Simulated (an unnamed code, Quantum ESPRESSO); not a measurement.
**AlP (P6_3mc): Raman and infrared activity**

Aim: Raman and infrared lines of AlP (P6_3mc).

Main program and level: Quantum ESPRESSO 8.0 development, patched; DFT LDA, scalar-relativistic, plane waves, PseudoDojo norm-conserving pseudopotentials.

**1. Starting point**

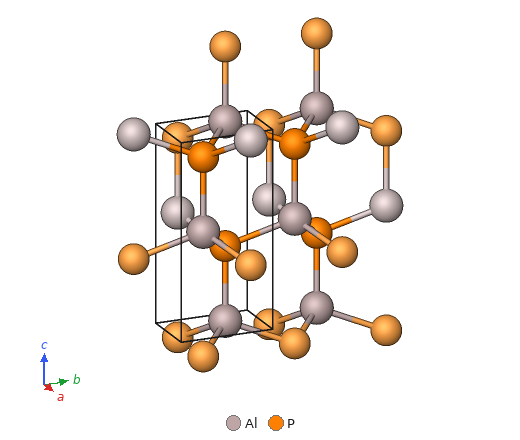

The cell as given, slightly off an axis (aluminium light grey, phosphorus orange). 1×2×1 cells are drawn. Some periodic images of atoms are drawn too.

**2. A probe with smearing**

A cheap run with smearing and empty bands tells whether the crystal has a gap, which decides between fixed occupations and smearing later on.

probe.in

```
 &control
    calculation='scf',
    prefix='x',
    outdir='./tmp',
    pseudo_dir='./pseudo',
    tprnfor=.true.,
    tstress=.true.,
    verbosity='high',
 /
 &system
    ibrav=4,
    celldm(1)=7.30092436,
    celldm(3)=1.64137994,
    nat=4,
    ntyp=2,
    ecutwfc=36.0,
    occupations='smearing',
    smearing='gaussian',
    degauss=0.01,
 /
 &electrons
    conv_thr=1.0d-07,
    mixing_beta=0.7,
    electron_maxstep=100,
 /
ATOMIC_SPECIES
 Al     26.9815  Al.upf
 P      30.9738  P.upf
ATOMIC_POSITIONS crystal
 Al     0.333333330   0.666666670   0.000069000
 Al     0.666666670   0.333333330   0.500069000
 P      0.333333330   0.666666670   0.374931000
 P      0.666666670   0.333333330   0.874931000
K_POINTS automatic
 6 6 4 0 0 0
```

Started as:

```sh
OMP_NUM_THREADS=1 mpirun -n 4 pw.x -nk 4 -in probe.in > probe.out
```

What it wrote:

```text
[banners, grids, parts of the stress and lines that vanish by symmetry left out]
Program PWSCF v.8.0dev
     bravais-lattice index     =            4
     lattice parameter (alat)  =       7.3009  a.u.
[...]
kinetic-energy cutoff     =      36.0000  Ry
     charge density cutoff     =     144.0000  Ry
     scf convergence threshold =      1.0E-07
[...]
Exchange-correlation= SLA-PW-NOGX-NOGC
                           (   1   4   0   0   0   0   0)
[...]
12 Sym. Ops. (no inversion) found ( 6 have fractional translation)
[...]
(     0          1          0      )
                  (     0          0          1      )
[...]
(  0.0000000  1.0000000  0.0000000 )
                  (  0.0000000  0.0000000  1.0000000 )
[...]
(     0         -1          0      )       (  0.0000000 )
[...]
( -0.8660254 -0.5000000  0.0000000 )
                  (  0.0000000  0.0000000  1.0000000 )
[...]
number of k points=    21  Gaussian smearing, width (Ry)=  0.0100
[...]
c_bands: 1 eigenvalues not converged on the other pools
[...]
End of self-consistent calculation
[...]
the Fermi energy is     5.9289 ev
!    total energy              =     -37.44608572 Ry
[...]
convergence has been achieved in   7 iterations
[...]
atom    1 type  1   force =     0.00000000    0.00000000   -0.00017429
     atom    2 type  1   force =     0.00000000    0.00000000   -0.00017429
     atom    3 type  2   force =     0.00000000    0.00000000    0.00017429
     atom    4 type  2   force =     0.00000000    0.00000000    0.00017429
[...]
Total force =     0.000349     Total SCF correction =     0.000015
[...]
total   stress  (Ry/bohr**3)                   (kbar)     P=      -21.81
[...]
XML data file, charge density, pseudopotentials, collected wavefunctions

   JOB DONE.
```

Elapsed: 3 s, on 4 MPI ranks of Arm Neoverse V2, shared host; 11 s of CPU time.

Read from the output:

```yaml
volume_per_atom: 20.49 Å³
pressure: -2.181 GPa
gap_on_the_k_mesh: 1.808 eV
```

A gap of 1.8 eV opens on this mesh, so the crystal is taken as an insulator; the start stands at -2.2 GPa.

**3. Relaxation**

Frequencies change by per cents with a per cent of volume, so the structure is first brought to rest at this level of theory.

relax.in

```
 &control
    calculation='vc-relax',
    prefix='x',
    outdir='./tmp',
    pseudo_dir='./pseudo',
    tprnfor=.true.,
    tstress=.true.,
    forc_conv_thr=2.0d-05,
    etot_conv_thr=1.0d-07,
    nstep=40,
 /
 &system
    ibrav=4,
    celldm(1)=7.30092436,
    celldm(3)=1.64137994,
    nat=4,
    ntyp=2,
    ecutwfc=36.0,
    occupations='fixed',
    nbnd=10,
 /
 &electrons
    conv_thr=1.0d-11,
    mixing_beta=0.7,
    electron_maxstep=100,
 /
 &ions
 /
 &cell
    press_conv_thr=0.2,
 /
ATOMIC_SPECIES
 Al     26.9815  Al.upf
 P      30.9738  P.upf
ATOMIC_POSITIONS crystal
 Al     0.333333330   0.666666670   0.000069000
 Al     0.666666670   0.333333330   0.500069000
 P      0.333333330   0.666666670   0.374931000
 P      0.666666670   0.333333330   0.874931000
K_POINTS automatic
 9 9 4 0 0 0
```

Started as:

```sh
OMP_NUM_THREADS=1 mpirun -n 4 pw.x -nk 4 -in relax.in > relax.out
```

What it wrote:

```text
[banners, grids, parts of the stress and lines that vanish by symmetry left out]
[banner, memory and clock lines left out]
Program PWSCF v.8.0dev

[...]
kinetic-energy cutoff     =      36.0000  Ry
     charge density cutoff     =     144.0000  Ry
     scf convergence threshold =      1.0E-11
[...]
energy convergence thresh.=      1.0E-07
     force convergence thresh. =      2.0E-05
     press convergence thresh. =      2.0E-01
     Exchange-correlation= SLA-PW-NOGX-NOGC
                           (   1   4   0   0   0   0   0)
[...]
12 Sym. Ops. (no inversion) found ( 6 have fractional translation)
[...]
number of k points=    36
[...]
End of self-consistent calculation
[...]
highest occupied, lowest unoccupied level (ev):     4.8703    6.7205
!    total energy              =     -37.44680779 Ry
[...]
convergence has been achieved in  15 iterations
[...]
atom    1 type  1   force =     0.00000000    0.00000000   -0.00010107
     atom    2 type  1   force =     0.00000000    0.00000000   -0.00010107
     atom    3 type  2   force =    -0.00000000    0.00000000    0.00010107
     atom    4 type  2   force =     0.00000000    0.00000000    0.00010107
     Total force =     0.000202     Total SCF correction =     0.000000
[...]
total   stress  (Ry/bohr**3)                   (kbar)     P=      -22.09
[...]
number of bfgs steps    =   0
[...]
CELL_PARAMETERS (alat=  7.30092436)
[...]
ATOMIC_POSITIONS (crystal)
Al               0.3333333300        0.6666666700        0.0000605661
Al               0.6666666700        0.3333333300        0.5000605661
P                0.3333333300        0.6666666700        0.3749394339
P                0.6666666700        0.3333333300        0.8749394339
[...]
New effective cutoffs (rho, wfc):  144.96   36.27
[...]
End of self-consistent calculation
[...]
highest occupied, lowest unoccupied level (ev):     4.9790    6.8205
!    total energy              =     -37.44754554 Ry
[...]
convergence has been achieved in   6 iterations
[...]
atom    1 type  1   force =     0.00000000   -0.00000000    0.00005435
     atom    2 type  1   force =    -0.00000000   -0.00000000    0.00005435
     atom    3 type  2   force =     0.00000000   -0.00000000   -0.00005435
     atom    4 type  2   force =     0.00000000    0.00000000   -0.00005435
     Total force =     0.000109     Total SCF correction =     0.000000
[...]
total   stress  (Ry/bohr**3)                   (kbar)     P=      -12.77
[...]
number of bfgs steps    =   1
[...]
CELL_PARAMETERS (alat=  7.30092436)
[...]
ATOMIC_POSITIONS (crystal)
[...]
New effective cutoffs (rho, wfc):  146.44   36.65
[...]
End of self-consistent calculation
[...]
highest occupied, lowest unoccupied level (ev):     5.1283    6.9573
!    total energy              =     -37.44789489 Ry
[...]
convergence has been achieved in   8 iterations
[...]
atom    1 type  1   force =    -0.00000000   -0.00000000    0.00018310
     atom    2 type  1   force =     0.00000000    0.00000000    0.00018310
     atom    3 type  2   force =     0.00000000    0.00000000   -0.00018310
     atom    4 type  2   force =     0.00000000   -0.00000000   -0.00018310
     Total force =     0.000366     Total SCF correction =     0.000000
[...]
total   stress  (Ry/bohr**3)                   (kbar)     P=       -0.01
[...]
number of bfgs steps    =   3
[...]
CELL_PARAMETERS (alat=  7.30092436)
[...]
ATOMIC_POSITIONS (crystal)
[...]
New effective cutoffs (rho, wfc):  146.38   36.63
[...]
End of self-consistent calculation
[...]
highest occupied, lowest unoccupied level (ev):     5.1226    6.9522
!    total energy              =     -37.44789572 Ry
[...]
convergence has been achieved in   4 iterations
[...]
Total force =     0.000173     Total SCF correction =     0.000000
[...]
total   stress  (Ry/bohr**3)                   (kbar)     P=       -0.04
[...]
number of bfgs steps    =   4
[...]
CELL_PARAMETERS (alat=  7.30092436)
[...]
ATOMIC_POSITIONS (crystal)
[...]
New effective cutoffs (rho, wfc):  146.39   36.64
[...]
End of self-consistent calculation
[...]
highest occupied, lowest unoccupied level (ev):     5.1230    6.9528
!    total energy              =     -37.44789582 Ry
[...]
convergence has been achieved in   4 iterations
[...]
Total force =     0.000099     Total SCF correction =     0.000000
[...]
total   stress  (Ry/bohr**3)                   (kbar)     P=       -0.04
[...]
number of bfgs steps    =   5
[...]
CELL_PARAMETERS (alat=  7.30092436)
[...]
ATOMIC_POSITIONS (crystal)
[...]
New effective cutoffs (rho, wfc):  146.39   36.64
[...]
End of self-consistent calculation
[...]
highest occupied, lowest unoccupied level (ev):     5.1238    6.9537
!    total energy              =     -37.44789590 Ry
[...]
convergence has been achieved in   5 iterations
[...]
atom    1 type  1   force =     0.00000000    0.00000000    0.00000796
     atom    2 type  1   force =     0.00000000   -0.00000000    0.00000796
     atom    3 type  2   force =    -0.00000000   -0.00000000   -0.00000796
     atom    4 type  2   force =    -0.00000000   -0.00000000   -0.00000796
     Total force =     0.000016     Total SCF correction =     0.000000
[...]
total   stress  (Ry/bohr**3)                   (kbar)     P=       -0.02
[...]
bfgs converged in   7 scf cycles and   6 bfgs steps
[...]
End of BFGS Geometry Optimization
     Final enthalpy           =     -37.4478958999 Ry
     File ./tmp/x.bfgs deleted, as requested
[...]
CELL_PARAMETERS (alat=  7.30092436)
[...]
ATOMIC_POSITIONS (crystal)
[...]
P                0.3333333300        0.6666666700        0.3748693761
P                0.6666666700        0.3333333300        0.8748693761
[...]
Final scf calculation at the relaxed structure.
[...]
kinetic-energy cutoff     =      36.0000  Ry
     charge density cutoff     =     144.0000  Ry
     scf convergence threshold =      1.0E-13
[...]
press convergence thresh. =      2.0E-01
     Exchange-correlation= SLA-PW-NOGX-NOGC
                           (   1   4   0   0   0   0   0)
[...]
12 Sym. Ops. (no inversion) found ( 6 have fractional translation)
[...]
number of k points=    36
[...]
End of self-consistent calculation
[...]
highest occupied, lowest unoccupied level (ev):     5.1238    6.9538
!    total energy              =     -37.44786725 Ry
[...]
convergence has been achieved in  15 iterations
[...]
atom    1 type  1   force =     0.00000000    0.00000000    0.00000828
     atom    2 type  1   force =     0.00000000   -0.00000000    0.00000828
     atom    3 type  2   force =    -0.00000000   -0.00000000   -0.00000828
     atom    4 type  2   force =     0.00000000    0.00000000   -0.00000828
     Total force =     0.000017     Total SCF correction =     0.000000
[...]
total   stress  (Ry/bohr**3)                   (kbar)     P=       -0.10
[...]
XML data file, charge density, pseudopotentials, collected wavefunctions
```

Wall time 23 s (4 MPI ranks); 91 s of CPU time.

Step by step:

| step | energy less that of the first step (eV) | largest force (eV/Å) | pressure (GPa) | volume (Å³) |
| --- | --- | --- | --- | --- |
| 1 | 0.0000 | 0.0026 | -2.21 | 81.97 |
| 2 | -0.0100 | 0.0014 | -1.28 | 81.05 |
| 3 | -0.0148 | 0.0047 | 0.05 | 79.83 |
| 4 | -0.0148 | 0.0032 | 0.00 | 79.88 |
| 5 | -0.0148 | 0.0022 | 0.00 | 79.88 |
| 6 | -0.0148 | 0.0013 | 0.00 | 79.88 |
| 7 | -0.0148 | 0.0002 | 0.00 | 79.88 |
| 8 | -0.0144 | 0.0002 | -0.01 | 79.88 |

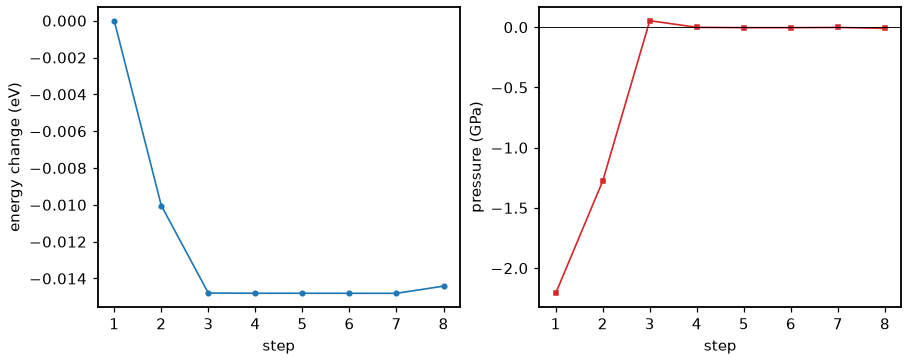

Energy and pressure along the relaxation.

| conventional cell, symmetrised | before | after | change |
| --- | --- | --- | --- |
| a (Å) | 3.863 | 3.829 | -0.9 % |
| b (Å) | 3.863 | 3.829 | -0.9 % |
| c (Å) | 6.341 | 6.289 | -0.8 % |
| volume (Å³/atom) | 20.49 | 19.97 | -2.6 % |

Final coordinates:

```xyz
4
Lattice="3.8295 0.0000 0.0000 -1.9147 3.3164 0.0000 0.0000 0.0000 6.2894" Properties=species:S:1:pos:R:3 pbc="T T T"
Al    0.0000    2.2109    0.0008
Al    1.9147    1.1055    3.1455
P     0.0000    2.2109    2.3577
P     1.9147    1.1055    5.5024
```

The last row of the table of steps is pw.x's closing run on a basis chosen anew for the final cell, so its energy can jump.

This step gave:

```
volume per atom   : 19.97 Å³
pressure          : -0.009667 GPa
gap on the k-mesh : 1.83 eV
```

The volume changes by -2.6 % from the cell with which this run began.

**4. Self-consistent run for the response**

The response is built on this ground state, so it is converged far tighter than an energy would need. With a gap, occupations are fixed, which also allows the response to an electric field.

scf.in

```
 &control
    calculation='scf',
    prefix='x',
    outdir='./tmp',
    pseudo_dir='./pseudo',
    tprnfor=.true.,
    tstress=.true.,
 /
 &system
    ibrav=4,
    celldm(1)=7.23661864,
    celldm(3)=1.64238693,
    nat=4,
    ntyp=2,
    ecutwfc=36.0,
    occupations='fixed',
    nbnd=10,
 /
 &electrons
    conv_thr=1.0d-12,
    mixing_beta=0.7,
    electron_maxstep=100,
 /
ATOMIC_SPECIES
 Al     26.9815  Al.upf
 P      30.9738  P.upf
ATOMIC_POSITIONS crystal
 Al     0.333333333   0.666666667   0.000130624
 Al     0.666666667   0.333333333   0.500130624
 P      0.333333333   0.666666667   0.374869376
 P      0.666666667   0.333333333   0.874869376
K_POINTS automatic
 9 9 4 0 0 0
```

Started as:

```sh
OMP_NUM_THREADS=1 mpirun -n 4 pw.x -nk 4 -in scf.in > scf.out
```

What it wrote:

```text
[banners, grids, parts of the stress and lines that vanish by symmetry left out]
[banner, memory and clock lines left out]
Program PWSCF v.8.0dev

[...]
kinetic-energy cutoff     =      36.0000  Ry
     charge density cutoff     =     144.0000  Ry
     scf convergence threshold =      1.0E-12
[...]
Exchange-correlation= SLA-PW-NOGX-NOGC
                           (   1   4   0   0   0   0   0)
[...]
12 Sym. Ops. (no inversion) found ( 6 have fractional translation)
[...]
number of k points=    36
[...]
End of self-consistent calculation
[...]
highest occupied, lowest unoccupied level (ev):     5.1238    6.9538
!    total energy              =     -37.44786725 Ry
[...]
convergence has been achieved in  13 iterations
[...]
atom    1 type  1   force =    -0.00000000   -0.00000000    0.00000828
     atom    2 type  1   force =     0.00000000    0.00000000    0.00000828
     atom    3 type  2   force =     0.00000000    0.00000000   -0.00000828
     atom    4 type  2   force =     0.00000000    0.00000000   -0.00000828
     Total force =     0.000017     Total SCF correction =     0.000000
[...]
total   stress  (Ry/bohr**3)                   (kbar)     P=       -0.10
[...]
XML data file, charge density, pseudopotentials, collected wavefunctions
```

Wall time 5 s (4 MPI ranks).

The cell stands at -0.0097 GPa, close enough for phonons.

(Continued in part 2 of 3.)

[Host names and launcher messages were left out of these logs when they were recorded.]

[Logs are printed without paths, hosts, clocks, repeated set-up lines and the standing remarks that a program may print on its own settings, such as how far it seeks lower states.]

[Hosts, paths, dates, database ids (printed as entryN), source tags and the programs' standing remarks are cut or masked in the printed files.]
